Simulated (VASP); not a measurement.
# A VASP study of Fe5SiB2 (rev-vdW-DF2): structure first, properties next, part 5 of 8

What structure and properties does rev-vdW-DF2 give Fe5SiB2, and how near are they to the measured ones? The start is a computed cell from the Materials Project.

VASP 6.6.1; rev-vdW-DF2, spin-polarised from a ferromagnetic start; plane waves and PAW (Fe, Si, B).

Still holding for the runs below: The magnetic state follows from one typed start and may not be the lowest.

So far, moment of the cell, from the last line of the log (μB): step 2 (full relaxation (rev-vdW-DF2)) 15.6. The relaxed cell has a = 5.470, c = 10.199 Å (conventional setting).

## 5. Bands along the symmetry lines (rev-vdW-DF2)

The mesh alone shows little of the dispersion and can miss band extrema, so KPOINTS_OPT adds a path through the symmetry points after the self-consistent cycle.

INCAR

```
SYSTEM = Fe5SiB2
PREC = Accurate
ENCUT = 420
EDIFF = 1E-06
NELM = 100
ISMEAR = 1
SIGMA = 0.2
LREAL = .FALSE.
ALGO = Normal
GGA = MK
AGGAC = 0
LUSE_VDW = .TRUE.
PARAM1 = 0.1234
PARAM2 = 0.711357
ZAB_VDW = -1.8867
LASPH = .TRUE.
NBANDS = 104
ISPIN = 2
MAGMOM = 1.559 1.559 1.559 1.559 1.559 1.559 1.559 1.559 1.886 1.886 -0.071 -0.071 -0.103 -0.103 -0.103 -0.103
LMAXMIX = 4
LORBIT = 11
LWAVE = .FALSE.
LCHARG = .FALSE.
KPAR = 8
```

POSCAR

```
Fe5SiB2
1.0
   -2.7352438825      2.7352438825      5.0993441308
    2.7352438825     -2.7352438825      5.0993441308
    2.7352438825      2.7352438825     -5.0993441308
Fe Si B
10 2 4
Direct
    0.5308303156      0.0308303156      0.8347453457
    0.1960849699      0.6960849699      0.1652546543
    0.0308303156      0.1960849699      0.5000000000
    0.6960849699      0.5308303156      0.5000000000
    0.4691696844      0.9691696844      0.1652546543
    0.8039150301      0.3039150301      0.8347453457
    0.9691696844      0.8039150301      0.5000000000
    0.3039150301      0.4691696844      0.5000000000
    0.5000000000      0.5000000000      0.0000000000
    0.0000000000      0.0000000000      0.0000000000
    0.2500000000      0.2500000000      0.0000000000
    0.7500000000      0.7500000000      0.0000000000
    0.8788964707      0.3788964707      0.2577929414
    0.1211035293      0.6211035293      0.7422070586
    0.3788964707      0.1211035293      0.5000000000
    0.6211035293      0.8788964707      0.5000000000
```

KPOINTS

```
Automatic mesh
0
Gamma
6 6 6
0 0 0
```

KPOINTS_OPT

```
Line mode
12
Line-mode
Reciprocal
  0.00000000   0.00000000   0.00000000 GAMMA
  0.50000000  -0.50000000   0.00000000 X

  0.50000000  -0.50000000   0.00000000 X
  0.50000000  -0.50000000   0.14385782 Y

  0.50000000  -0.50000000   0.14385782 Y
  0.32192891  -0.32192891   0.32192891 S

  0.32192891  -0.32192891   0.32192891 S
  0.00000000   0.00000000   0.00000000 GAMMA

  0.00000000   0.00000000   0.00000000 GAMMA
  0.50000000   0.50000000  -0.50000000 Z

  0.50000000   0.50000000  -0.50000000 Z
  0.67807109   0.32192891  -0.32192891 S1

  0.67807109   0.32192891  -0.32192891 S1
  0.50000000   0.00000000   0.00000000 N

  0.50000000   0.00000000   0.00000000 N
  0.75000000  -0.25000000  -0.25000000 P

  0.75000000  -0.25000000  -0.25000000 P
  0.85614218   0.14385782  -0.50000000 Y1

  0.85614218   0.14385782  -0.50000000 Y1
  0.50000000   0.50000000  -0.50000000 Z

  0.50000000  -0.50000000   0.00000000 X
  0.75000000  -0.25000000  -0.25000000 P
```

The projector-augmented-wave data sets are Fe, Si and B (PBE family, release 64).

Run with:

```sh
mpirun -np 8 vasp_std
```

What it wrote:

```text
[... set-up lines as in an earlier step ...]
 entering main loop
       N       E                     dE             d eps       ncg     rms          rms(c)
DAV:   1     0.817725944523E+03    0.81773E+03   -0.31025E+04 12584   0.992E+02
DAV:   2    -0.184103582534E+02   -0.83614E+03   -0.74888E+03 12480   0.272E+02
DAV:   3    -0.119451474338E+03   -0.10104E+03   -0.83728E+02 13024   0.111E+02
DAV:   4    -0.124697533121E+03   -0.52461E+01   -0.51152E+01 14880   0.287E+01
DAV:   5    -0.124771052480E+03   -0.73519E-01   -0.73430E-01 14784   0.304E+00    0.521E+01
DAV:   6    -0.119372801164E+03    0.53983E+01   -0.95261E+01 16184   0.996E+01    0.493E+01
DAV:   7    -0.131409916898E+03   -0.12037E+02   -0.79476E+01 14960   0.114E+02    0.721E+01
DAV:   8    -0.102512650710E+03    0.28897E+02   -0.23965E+01 16880   0.638E+01    0.216E+01
DAV:   9    -0.101052626007E+03    0.14600E+01   -0.74931E+00 18744   0.270E+01    0.108E+01
DAV:  10    -0.100772624171E+03    0.28000E+00   -0.19937E+00 15560   0.117E+01    0.529E+00
DAV:  11    -0.100861134327E+03   -0.88510E-01   -0.28859E-01 14696   0.304E+00    0.399E+00
DAV:  12    -0.100951793225E+03   -0.90659E-01   -0.80482E-02 19272   0.220E+00    0.202E+00
DAV:  13    -0.100964122397E+03   -0.12329E-01   -0.22237E-02 18152   0.907E-01    0.953E-01
DAV:  14    -0.100961896208E+03    0.22262E-02   -0.40066E-03 17664   0.505E-01    0.486E-01
DAV:  15    -0.100962145098E+03   -0.24889E-03   -0.11417E-03 21264   0.336E-01    0.183E-01
DAV:  16    -0.100962326822E+03   -0.18172E-03   -0.82379E-04 15984   0.147E-01    0.170E-01
DAV:  17    -0.100962300669E+03    0.26153E-04   -0.76052E-05 14048   0.858E-02    0.126E-01
DAV:  18    -0.100962259636E+03    0.41033E-04   -0.17019E-05 19504   0.423E-02    0.780E-02
DAV:  19    -0.100962242906E+03    0.16730E-04   -0.85167E-06 16360   0.258E-02    0.486E-02
DAV:  20    -0.100962235598E+03    0.73074E-05   -0.43330E-06 11216   0.177E-02    0.241E-02
DAV:  21    -0.100962234225E+03    0.13728E-05   -0.34194E-06 11784   0.832E-03    0.135E-02
DAV:  22    -0.100962234095E+03    0.13076E-06   -0.42163E-07  7640   0.307E-03
   1 F= -.10096223E+03 E0= -.10096356E+03  d E =0.398898E-02  mag=    15.6096
 Start KPOINTS_OPT (optional k-point list driver)
k-point batch [1-30\132]
       N       E                     dE             ncg
DAV:   1     0.400394064135E+05   -0.16248E+05    12600
DAV:   2     0.161276979416E+05   -0.23912E+05    12480
DAV:   3     0.133664212641E+05   -0.27613E+04    13064
DAV:   4     0.132290443912E+05   -0.13738E+03    14472
DAV:   5     0.132274782015E+05   -0.15662E+01    14344
DAV:   6     0.132274408708E+05   -0.37331E-01    14368
DAV:   7     0.132274396649E+05   -0.12059E-02    14480
DAV:   8     0.132274396219E+05   -0.42984E-04    14400
DAV:   9     0.132274396206E+05   -0.13199E-05     9904
DAV:  10     0.132274396203E+05   -0.23485E-06     8800
[...]
k-point batch [121-132\132]
       N       E                     dE             ncg
DAV:   1     0.537176014027E+05   -0.12413E+05     5032
DAV:   2     0.441325767607E+05   -0.95850E+04     4992
DAV:   3     0.430226665948E+05   -0.11099E+04     5272
DAV:   4     0.429676451115E+05   -0.55021E+02     5704
DAV:   5     0.429670165950E+05   -0.62852E+00     5664
DAV:   6     0.429670014555E+05   -0.15139E-01     5776
DAV:   7     0.429670009637E+05   -0.49177E-03     5704
DAV:   8     0.429670009462E+05   -0.17551E-04     5768
DAV:   9     0.429670009457E+05   -0.53941E-06     3960
```

Run time: 10 min. Hardware: 8 MPI ranks of Intel Xeon 6975P-C (Granite Rapids), shared host; peak memory 10 GiB; 80 min of CPU time.

From OUTCAR (step 5):

```text
   k-points           NKPTS =     30   k-points in BZ     NKDIM =     30   number of bands    NBANDS=    104

   NELECT =     100.0000    total number of electrons

 E-fermi :   7.8950

 spin component 1
 k-point     1 :       0.0000    0.0000    0.0000
  band No.  band energies     occupation
    ...
     55       7.0981      1.00000
     56       7.1288      1.00000
     57       7.4037      1.00140
     58       7.5105      1.01020
     59       7.8075      0.83376
     60       8.3757     -0.00176
     61       8.3757     -0.00176
     62       8.5019     -0.00008
     63       8.5019     -0.00008
     64       9.0395     -0.00000
    ...

 k-point     2 :       0.1667    0.0000   -0.0000
  band No.  band energies     occupation
    ...
     54       7.2121      1.00001
     55       7.2327      1.00001
     56       7.2823      1.00007
     57       7.4419      1.00309
     58       7.6287      1.03395
     59       8.0105      0.09026
     60       8.1314     -0.03516
     61       8.2409     -0.01727
     62       8.4544     -0.00028
     63       8.7721     -0.00000
    ...

Total vdW correction in eV:     13.3464157

  Total        0.0410042      0.0410042     -0.0905516      0.0000000     -0.0000000      0.0000000
  in kB        0.4304997      0.4304997     -0.9506926      0.0000000     -0.0000000      0.0000000
  external PRESSURE =      -0.0298977 kB  Pullay stress =       0.0000000 kB

 POSITION                                       TOTAL-FORCE (eV/Angst)
 -----------------------------------------------------------------------------------
      0.91561      3.65085     -1.39255         0.002412      0.002412     -0.008102
      1.81963     -0.91561      3.70679        -0.002412     -0.002412     -0.008102
      1.81963      0.91561     -1.39255        -0.002412      0.002412     -0.008102
      0.91561      1.81963      3.70679         0.002412     -0.002412     -0.008102
      1.81963     -0.91561      6.49190        -0.002412     -0.002412      0.008102
      0.91561      3.65085      1.39255         0.002412      0.002412      0.008102
      0.91561      1.81963      6.49190         0.002412     -0.002412      0.008102
      1.81963      0.91561      1.39255        -0.002412      0.002412      0.008102
      0.00000      0.00000      5.09934         0.000000      0.000000      0.000000
      0.00000      0.00000      0.00000         0.000000      0.000000      0.000000
      0.00000      0.00000      2.54967         0.000000      0.000000      0.000000
      0.00000      0.00000      7.64902         0.000000      0.000000      0.000000
     -0.66250      2.07275      5.09934        -0.006596     -0.006596      0.000000
      3.39774      0.66250      0.00000         0.006596      0.006596     -0.000000
      0.66250      2.07275      0.00000         0.006596     -0.006596     -0.000000
      2.07275      0.66250      5.09934        -0.006596      0.006596      0.000000
 -----------------------------------------------------------------------------------
    total drift:                                0.000000     -0.000000      0.000000

  FREE ENERGIE OF THE ION-ELECTRON SYSTEM (eV)
  ---------------------------------------------------
  free  energy   TOTEN  =      -100.9622340947 eV

  energy  without entropy=     -100.9662230732  energy(sigma->0) =     -100.96356375

Total vdW correction in eV:     13.3463943

[... 10 parts as in an earlier step ...]

[... 12 further parts left out ...]
```

This step gave:

* SCF cycles: 22
* bands: 104
* pressure: -0.002990 GPa

Spin up. Electronic bands along the path, in eV, zero at the Fermi level; # counts the bands kept:

```csv
point,#53,#54,#55,#56,#57,#58,#59,#60
Γ,-0.80,-0.77,-0.49,-0.38,-0.09,0.48,0.48,0.61
X,-0.81,-0.48,-0.46,0.02,0.61,0.73,0.82,0.83
Y,-0.58,-0.53,-0.22,-0.02,0.22,0.59,0.64,0.86
S,-0.63,-0.57,-0.07,-0.02,0.25,0.29,0.62,0.90
Γ,-0.80,-0.77,-0.49,-0.38,-0.09,0.48,0.48,0.61
Z,-0.63,-0.47,-0.47,-0.44,0.29,0.33,0.60,1.78
S1,-0.63,-0.57,-0.07,-0.02,0.25,0.29,0.62,0.90
N,-0.62,-0.62,-0.07,-0.07,0.28,0.28,1.01,1.01
P,-0.68,-0.68,-0.44,-0.44,0.90,0.90,1.28,1.28
Y1,-0.58,-0.53,-0.22,-0.02,0.22,0.59,0.64,0.86
Z,-0.63,-0.47,-0.47,-0.44,0.29,0.33,0.60,1.78
jump to X,-0.81,-0.48,-0.46,0.02,0.61,0.73,0.82,0.83
P,-0.68,-0.68,-0.44,-0.44,0.90,0.90,1.28,1.28
```

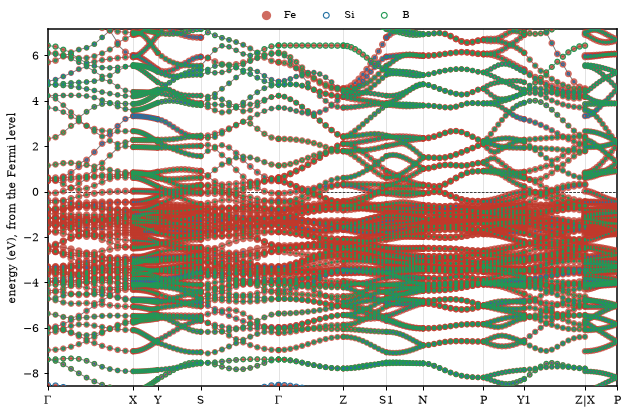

Electronic bands along the path; dots are coloured as in the legend, and their area grows with the weight.

Spin down. The electronic bands at the labelled points (eV, zero at the Fermi level; # counts the bands kept):

| point | #37 | #38 | #39 | #40 | #41 | #42 | #43 | #44 |
| --- | --- | --- | --- | --- | --- | --- | --- | --- |
| Γ | -0.54 | -0.14 | -0.14 | -0.05 | 0.09 | 0.30 | 0.32 | 0.32 |
| X | -0.38 | -0.21 | 0.01 | 0.11 | 0.18 | 0.19 | 0.25 | 0.26 |
| Y | -0.30 | -0.29 | -0.15 | -0.03 | 0.10 | 0.23 | 0.24 | 0.31 |
| S | -0.49 | -0.29 | -0.22 | -0.16 | -0.15 | 0.05 | 0.13 | 0.19 |
| Γ | -0.54 | -0.14 | -0.14 | -0.05 | 0.09 | 0.30 | 0.32 | 0.32 |
| Z | -0.87 | -0.69 | -0.45 | -0.33 | -0.25 | -0.25 | -0.04 | -0.04 |
| S1 | -0.49 | -0.29 | -0.22 | -0.16 | -0.15 | 0.05 | 0.13 | 0.19 |
| N | -0.23 | -0.23 | -0.10 | -0.10 | 0.22 | 0.22 | 0.26 | 0.26 |
| P | -0.30 | -0.30 | -0.08 | -0.08 | 0.15 | 0.15 | 0.33 | 0.33 |
| Y1 | -0.30 | -0.29 | -0.15 | -0.03 | 0.10 | 0.23 | 0.24 | 0.31 |
| Z | -0.87 | -0.69 | -0.45 | -0.33 | -0.25 | -0.25 | -0.04 | -0.04 |
| jump to X | -0.38 | -0.21 | 0.01 | 0.11 | 0.18 | 0.19 | 0.25 | 0.26 |
| P | -0.30 | -0.30 | -0.08 | -0.08 | 0.15 | 0.15 | 0.33 | 0.33 |

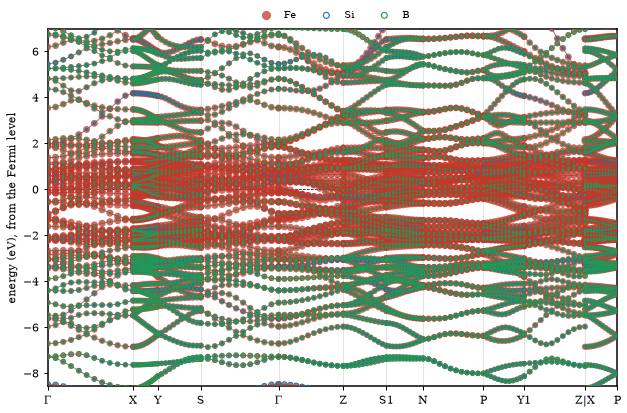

Electronic bands along the path; dots are coloured as in the legend, and their area grows with the weight.

There is no gap at this level.

Spin up: of the bands kept, 2 cross the Fermi level on this path. Spin down: of the bands kept, 7 cross the Fermi level on this path.

[end of part 5 of 8]

[Lines on the potential files, build, host, timing and source positions are cut from VASP's logs without a mark.]

[Logs are printed without paths, hosts, clocks, repeated set-up lines and the standing remarks that a program may print on its own settings, such as how far it seeks lower states.]

[Hosts, paths, dates, database ids (printed as entryN), source tags and the programs' standing remarks are cut or masked in the printed files.]

[A measured line is paired with the nearest computed mode of its activity, which favours agreement.]

[In band tables of VASP the shares of atoms and orbitals are scaled to a sum of 1 inside the atoms' spheres.]
